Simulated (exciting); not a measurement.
# Hg2S: 7 runs along one coordinate

System: Hg2S (Fm-3m, 3 atoms in the cell).
Method: Kohn-Sham DFT of a periodic cell, PBE, all-electron LAPW+lo, shipped species files, no spin polarisation (exciting sodium).

The 7 runs differ only in the geometry, by an even scaling of the cell at fixed fractional positions. The structure was made by swapping elements on the sites of another compound; it need not be a known phase.

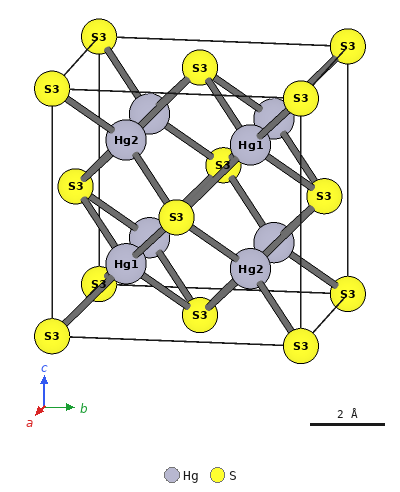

Figure 1. The structure of run 4 (ball-and-stick view of the cell 4 times as large as that of the calculation, set on its symmetry axes, seen slightly off an axis; atoms are numbered from 1 in the order of the input). An atom can appear more than once, as a periodic image.

## Input of run 4
```
<input>
  <title>Hg2S</title>
  <structure speciespath="./" tshift="false">
    <crystal scale="1">
      <basevect>0.000000000000 6.525352091613 6.525352091613</basevect>
      <basevect>6.525352091613 0.000000000000 6.525352091613</basevect>
      <basevect>6.525352091613 6.525352091613 0.000000000000</basevect>
    </crystal>
    <species speciesfile="Hg.xml" rmt="2.3">
      <atom coord="0.750000000000 0.750000000000 0.750000000000"/>
      <atom coord="0.250000000000 0.250000000000 0.250000000000"/>
    </species>
    <species speciesfile="S.xml" rmt="1.9">
      <atom coord="0.000000000000 0.000000000000 0.000000000000"/>
    </species>
  </structure>
  <groundstate do="fromscratch" ngridk="7 7 7" rgkmax="7.5" gmaxvr="14" lmaxapw="10" lmaxmat="10" lmaxvr="8" xctype="GGA_PBE" stype="Fermi Dirac" swidth="0.00183747" nempty="12" ValenceRelativity="iora*" epsengy="1e-05" epspot="1e-05" maxscl="60" tforce="true" outputlevel="normal"/>
</input>
```

Command:
```bash
OMP_NUM_THREADS=1 exciting_smp
```

Run 2 has the same physical settings and fractional positions; its lattice vectors (Å) are:
```
   0.000000    3.406399    3.406399
   3.406399    0.000000    3.406399
   3.406399    3.406399    0.000000
```

## Results, with one run withheld

```tsv
run	volume per atom (Å³)	free energy per atom, from the lowest run given (meV)
1	25.802	0.00
2	26.351	?
3	26.900	4.60
4	27.449	9.96
5	27.998	17.40
6	28.547	26.46
7	29.096	36.83
```

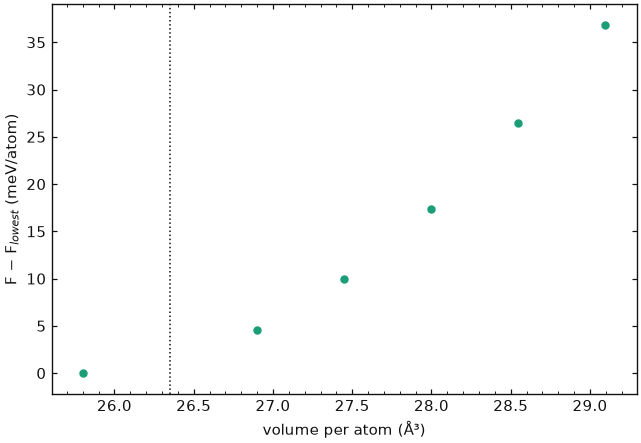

Figure 2. Free energy per atom of the runs given; the dotted line marks run 2.

Estimate the energy of run 2 from the others.

A cubic polynomial in V^(−2/3) (the Birch–Murnaghan form), fitted to the 6 runs given, misses them by at most 0.09 meV per atom. With x = V^(−2/3) − 0.10951 Å⁻², it reads F = 11.823 − 4784.4 x + 4.7834e+05 x² + 1.1759e+06 x³ (meV per atom). At run 2 it gives 1.11 meV per atom, and the run itself gives 0.96. The fit has its minimum at 25.837 Å³ per atom, where V d²F/dV² gives 35.8 GPa: the bulk modulus at this level, since symmetry fixes the shape and the positions.

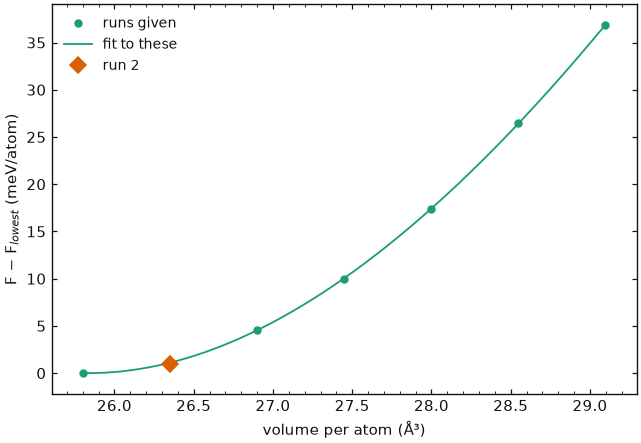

Figure 3. The fit and the withheld run.

## Some lines of the output (run 2)
```
[...]
 DOS at Fermi energy (states/Ha/cell)       :        37.98002509
 Absolute change in total energy   (target) :  0.513588E-04  ( 0.100000E-04)
 Total energy                               :    -39722.84485386
 Fermi energy                               :         0.18057669
 DOS at Fermi energy (states/Ha/cell)       :        37.98001428
 Absolute change in total energy   (target) :  0.199682E-04  ( 0.100000E-04)
 Total energy                               :    -39722.84485405
 DOS at Fermi energy (states/Ha/cell)       :        37.98001394
 Absolute change in total energy   (target) :  0.189604E-06  ( 0.100000E-04)
 Total energy                               :    -39722.84485426
 DOS at Fermi energy (states/Ha/cell)       :        37.98001398
 Absolute change in total energy   (target) :  0.212523E-06  ( 0.100000E-04)
 Total energy                               :    -39722.84485425
 DOS at Fermi energy (states/Ha/cell)       :        37.98001390
```

Notes: Spin–orbit coupling is left out, which matters for Hg.

Wall time of the runs with 3 atoms in the input: PBE single point, 3.6 min; PBE equation of state (6 runs), 3.4 to 4.3 min each. They ran on one thread of Arm Neoverse V1. This isn't a like-for-like benchmark. The hosts were shared with other jobs.
